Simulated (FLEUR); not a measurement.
## MoRh: 5 runs along one coordinate

System: MoRh (P-6m2, 2 atoms in the cell).
Method: Kohn-Sham DFT of a periodic cell, LDA, all-electron, no spin polarisation (FLEUR MaX-R8.1 (later development tree)).

The 5 runs differ only in the geometry, by an even scaling of the cell at fixed fractional positions. The structure derives from a Materials Project entry.

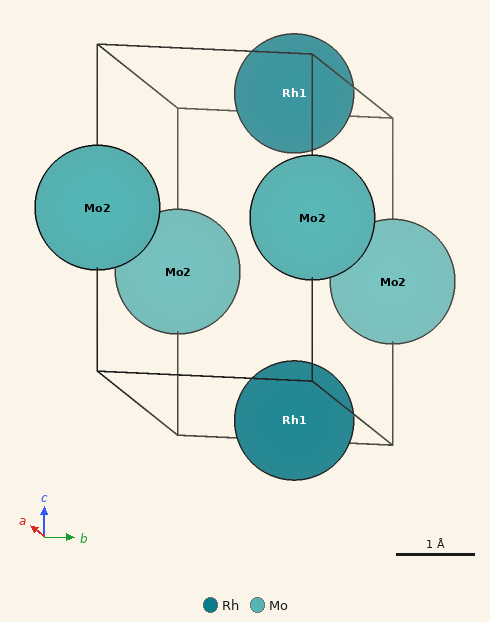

Figure 1. The structure of run 3 (spheres-only view of the cell of the calculation, seen at an oblique angle; atoms are numbered from 1 in the order of the input). An atom can appear more than once, as a periodic image.

**Input of run 3**
```
<?xml version="1.0" encoding="UTF-8" standalone="no"?>
<fleurInput fleurInputVersion="0.39">
   <comment>
      MoRh                                                                                                
   </comment>
   <calculationSetup>
      <cutoffs Kmax="4.21" Gmax="13.0" GmaxXC="13.0" numbands="0"/>
      <scfLoop itmax="60" minDistance="0.00001" maxIterBroyd="15" imix="Anderson" alpha="0.05" precondParam="0.0" spinf="2.0" sdNocoIR="T"/>
      <coreElectrons ctail="T" frcor="F" kcrel="0" coretail_lmax="0"/>
      <xcFunctional name="vwn" relativisticCorrections="F"/>
      <magnetism jspins="1"/>
      <soc l_soc="F" theta="0.0" phi="0.0" spav="F"/>
      <expertModes spex="0" secvar="F"/>
      <geometryOptimization l_f="F" forcealpha="1.0" forcemix="BFGS" epsdisp="0.00001" epsforce="0.00001"/>
      <ldaU l_linMix="F" mixParam="0.05" spinf="1.0"/>
   </calculationSetup>
   <cell>
      <bzIntegration valenceElectrons="31.0" mode="hist" fermiSmearingEnergy="0.00183747">
         <kPointListSelection listName="default-1"/>
         <!-- k-points included here -->
         <xi:include xmlns:xi="http://www.w3.org/2001/XInclude" href="kpts.xml"> </xi:include>
      </bzIntegration>
      <!-- symmetry operations included here -->
      <xi:include xmlns:xi="http://www.w3.org/2001/XInclude" href="sym.xml"> </xi:include>
      <bulkLattice scale="1.0000000000">
         <bravaisMatrix>
            <row-1>    5.2826023093316676     0.0000000000000000     0.0000000000000000</row-1>
            <row-2>   -2.6413011546658338     4.5748677979459478     0.0000000000000000</row-2>
            <row-3>    0.0000000000000000     0.0000000000000000     8.3854083443379270</row-3>
         </bravaisMatrix>
      </bulkLattice>
   </cell>
   <atomSpecies>
      <species name="Rhodium (Rh)" element="Rh" atomicNumber="45">
         <mtSphere radius="2.33" gridPoints="793" logIncrement="0.016"/>
         <atomicCutoffs lmax="10" lnonsphr="10"/>
         <electronConfig flipSpins="F">
            <coreConfig>(1s1/2) (2s1/2) (2p1/2) (2p3/2) (3s1/2) (3p1/2) (3p3/2) (3d3/2) (3d5/2)</coreConfig>
            <valenceConfig>(4s1/2) (4p1/2) (4p3/2) (5s1/2) (4d3/2) (4d5/2)</valenceConfig>
            <stateOccupation state="(5s1/2)" spinUp="0.500000" spinDown="0.500000"/>
            <stateOccupation state="(4d3/2)" spinUp="1.600000" spinDown="1.600000"/>
            <stateOccupation state="(4d5/2)" spinUp="2.400000" spinDown="2.400000"/>
         </electronConfig>
         <energyParameters s="5" p="5" d="4" f="4"/>
         <lo type="SCLO" l="0" n="4" eDeriv="0"/>
         <lo type="SCLO" l="1" n="4" eDeriv="0"/>
         <lo type="SCLO" l="1" n="4" eDeriv="1"/>
         <lo type="SCLO" l="2" n="4" eDeriv="2"/>
         <lo type="SCLO" l="3" n="4" eDeriv="2"/>
      </species>
      <species name="Molybdenum (Mo)" element="Mo" atomicNumber="42">
         <mtSphere radius="2.33" gridPoints="793" logIncrement="0.016"/>
         <atomicCutoffs lmax="10" lnonsphr="10"/>
         <electronConfig flipSpins="F">
            <coreConfig>(1s1/2) (2s1/2) (2p1/2) (2p3/2) (3s1/2) (3p1/2) (3p3/2) (3d3/2) (3d5/2)</coreConfig>
            <valenceConfig>(4s1/2) (4p1/2) (4p3/2) (5s1/2) (4d3/2) (4d5/2)</valenceConfig>
            <stateOccupation state="(5s1/2)" spinUp="0.500000" spinDown="0.500000"/>
            <stateOccupation state="(4d3/2)" spinUp="1.000000" spinDown="1.000000"/>
            <stateOccupation state="(4d5/2)" spinUp="1.500000" spinDown="1.500000"/>
         </electronConfig>
         <energyParameters s="5" p="5" d="4" f="4"/>
         <lo type="SCLO" l="0" n="4" eDeriv="0"/>
         <lo type="SCLO" l="1" n="4" eDeriv="0"/>
         <lo type="SCLO" l="1" n="4" eDeriv="1"/>
         <lo type="SCLO" l="2" n="4" eDeriv="2"/>
         <lo type="SCLO" l="3" n="4" eDeriv="2"/>
      </species>
   </atomSpecies>
   <atomGroups>
      <atomGroup species="Rhodium (Rh)">
         <relPos label="                   1">1.000/3.000 -1.000/3.000 .0000000000</relPos>
         <force calculate="T" relaxXYZ="TTT"/>
      </atomGroup>
      <atomGroup species="Molybdenum (Mo)">
         <relPos label="                   2">.0000000000 .0000000000 1.000/2.000</relPos>
         <force calculate="T" relaxXYZ="TTT"/>
      </atomGroup>
   </atomGroups>
   <output dos="F" band="F" slice="F">
      <checks vchk="F" cdinf="F"/>
      <bandDOS minEnergy="-.5*Htr" maxEnergy="0.5*Htr" sigma="0.015" storeEVData="T"/>
      <vacuumDOS vacdos="F" integ="F" star="F" nstars="0" locx1="0.0" locy1="0.0" locx2="0.0" locy2="0.0" nstm="0" tworkf="0.0"/>
      <unfoldingBand unfoldBand="F" supercellX="1" supercellY="1" supercellZ="1"/>
      <plotting iplot="0" polar="F">
         <plot TwoD="T" vec1="  1.0  0.0  0.0" vec2="  0.0  1.0  0.0" vec3="  0.0  0.0  1.0" zero="  0.0  0.0  0.0" file="plot"/>
      </plotting>
      <chargeDensitySlicing numkpt="0" minEigenval="0.0" maxEigenval="0.0" nnne="0" pallst="F"/>
      <specialOutput eonly="F"/>
      <moessbauerParams electricFieldGradient="T" isomerShift="T" coreHyperfine="T" valenceHyperfine="T"/>
      <magneticCircularDichroism mcd="F" energyLo="-10.0" energyUp="0.0"/>
   </output>
  <!-- We include the file relax.xml here to enable relaxations (see documentation) -->
  <xi:include xmlns:xi="http://www.w3.org/2001/XInclude" href="relax.xml"> <xi:fallback/> </xi:include>
</fleurInput>
```

Command:
```bash
inpgen -f crystal.txt -profile fastHighL; fleur_MPI
```

Run 4 has the same physical settings and fractional positions; its lattice vectors (Å) are:
```
   2.832219    0.000000    0.000000
  -1.416109    2.452774    0.000000
   0.000000    0.000000    4.495760
```

**Results, with one run withheld**

```csv
run,volume per atom (Å³),"free energy per atom, from the lowest run given (meV)"
1,14.114,0.00
2,14.414,8.99
3,15.015,57.69
4,15.616,?
5,15.916,190.95
```

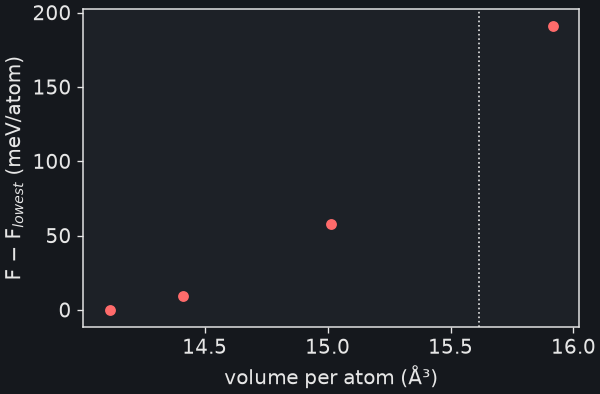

Figure 2. Free energy per atom of the runs given; the dotted line marks run 4.

Fit the runs given and predict run 4.

A quadratic polynomial in V^(−2/3) (the Birch–Murnaghan form), fitted to the 4 runs given, misses them by at most 0.16 meV per atom. With x = V^(−2/3) − 0.16560 Å⁻², it reads F = 39.631 − 12595 x + 9.8382e+05 x² (meV per atom). At run 4 it gives 139.57 meV per atom, and the run itself gives 139.77. The fit has no minimum inside this range.

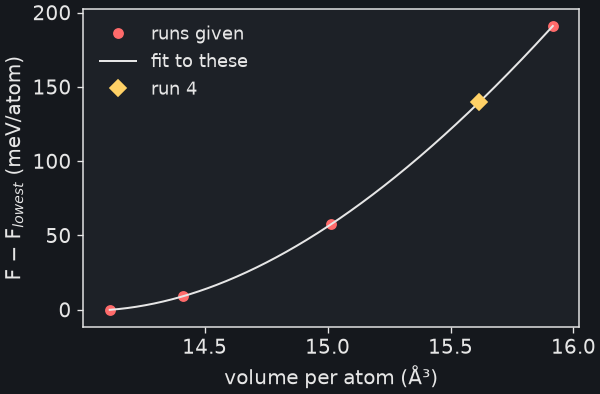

Figure 3. The fit and the withheld run.

**Output (run 4)**
```
Welcome to FLEUR        (www.flapw.de)
      MaX-Release 8.1          (www.max-centre.eu)

 ========== k-point set info ==========
 Selected k-point list: default-1
 k-point list type: mesh
 11 x 11 x 6
 Number of k points: 64

 ------------Calculation Setup---------------------------
 Number of MPI-tasks      :            1
 Number of PE/node        :            1
 Number of OMP-threads    :            1
 Most efficient MPI parallelization for:
           1           2           4           8          16          32          64
 Additional eigenvalue parallelization possible
 Number of basis functions:          352
 Approximate size of matrices (H+S) per k-point:         0.004 GB
 --------------------------------------------------------

 Iteration:     1   Distance:      17.27450509 me/bohr^3

 Iteration:     2   Distance:      15.24187434 me/bohr^3

 Iteration:     3   Distance:       5.67344659 me/bohr^3

 Iteration:     4   Distance:       4.37810800 me/bohr^3

 Iteration:     5   Distance:       2.03877660 me/bohr^3

 Iteration:     6   Distance:       0.90798451 me/bohr^3

 Iteration:     7   Distance:       0.45420478 me/bohr^3

 Iteration:     8   Distance:       0.22072556 me/bohr^3

 Iteration:     9   Distance:       0.07536615 me/bohr^3

 Iteration:    10   Distance:       0.03660799 me/bohr^3

 Iteration:    11   Distance:       0.00606743 me/bohr^3

 Iteration:    12   Distance:       0.00434584 me/bohr^3

 Iteration:    13   Distance:       0.00081349 me/bohr^3

 Iteration:    14   Distance:       0.00038353 me/bohr^3

 Iteration:    15   Distance:       0.00007450 me/bohr^3

 Iteration:    16   Distance:       0.00006923 me/bohr^3

 Iteration:    17   Distance:       0.00003179 me/bohr^3

 Iteration:    18   Distance:       0.00001936 me/bohr^3

 Iteration:    19   Distance:       0.00000504 me/bohr^3

 ********************************************************************
 Run finished successfully
 Stop message:
   all done
 ********************************************************************
```

Time and hardware: 5 timed runs behind this (LDA equation of state; inputs of 2 atoms) took 68 to 80 s of wall time each (median 72 s), on one thread of Arm Neoverse V2. The hosts were shared with other jobs.
